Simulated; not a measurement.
# How the lattice of Sr takes up heat

Strontium (Sr), cubic, space group Fm3̄m (No. 225); a = 5.988 Å. The phonons behind the curve were computed with PBE by density-functional perturbation theory on 4 × 4 × 4 wavevectors (a plane-wave cutoff of 762 eV and 12 × 12 × 12 k-points).

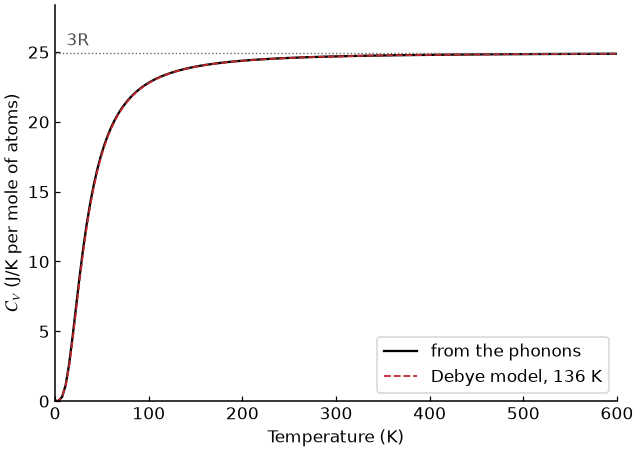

At 300 K the heat capacity is 24.7 J/K per mole of atoms, 99 % of the classical 3R = 24.9. Half of 3R is reached at 33 K and 90 % at 92 K. The highest phonon frequency is 104 cm⁻¹, which corresponds to 149 K: far below that temperature the stiffest modes are hardly excited. The dashed line is a Debye model with 136 K, taken from the second moment of the spectrum. It departs most near 22 K, where it is 0.3 J/K lower than the sum over the computed modes. All of this is harmonic, at constant volume.

Measured cost: 14 min on 4 threads of Intel Xeon at 2.70GHz, shared host (DFPT phonons and electron-phonon coupling, PBE, Sr, 1 atom, k-mesh 12×12×12, cutoff 761.9 eV, q-mesh 4×4×4).
